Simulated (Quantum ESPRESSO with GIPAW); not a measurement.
# ZnN₄H₈Cl₂: ¹⁵N shift tensor and powder pattern

ZnN₄H₈Cl₂ in the monoclinic space group C2/m. The magnetic shielding tensors come from a GIPAW calculation (PBEsol, Quantum ESPRESSO), after the atoms had been relaxed in the given cell. The plot shows what the N site would give in a powder that doesn't spin, from the shielding tensor alone; couplings to other nuclei are left out, and 0.74 ppm of broadening is added. No reference line is used, so all values count from the isotropic shift.

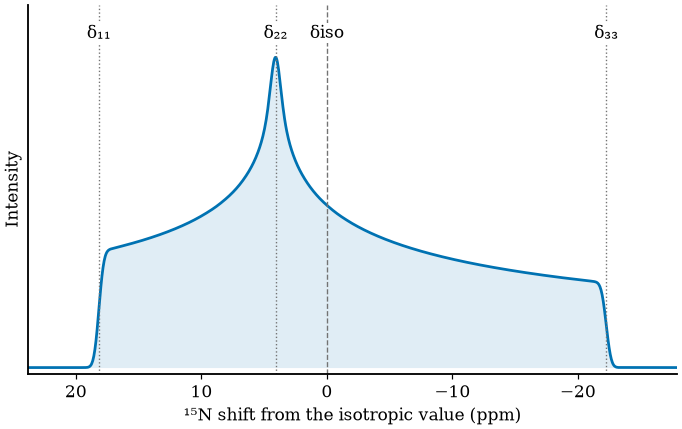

## Exercises

1. At which shifts do the tensor's principal values lie?
2. Where would the line stand under fast magic-angle spinning?
3. How large is the span?

## Answers

1. 18.2, 4.1 and −22.3 ppm: the two ends and the peak between them.
2. At zero, their mean.
3. 40.5 ppm.

Each N atom has one N and two H at 1.04 to 1.44 Å.

Wall times in the study that this comes from, which may hold more runs than are used here (PBEsol, ZnH8N4Cl2, 15 atoms, k-mesh 3×3×5, cutoff 55 Ry), all on 4 MPI ranks of Arm Neoverse V1, shared host:

| program | run | wall time |
| --- | --- | --- |
| Quantum ESPRESSO's pw.x | SCF | 40 s |
| Quantum ESPRESSO's gipaw.x | NMR shieldings | 7.6 min |

Each time is that of one step. Some steps read the files of earlier runs, which need not all be listed here.

[This study's Quantum ESPRESSO runs used a patched development version (8.0dev).]
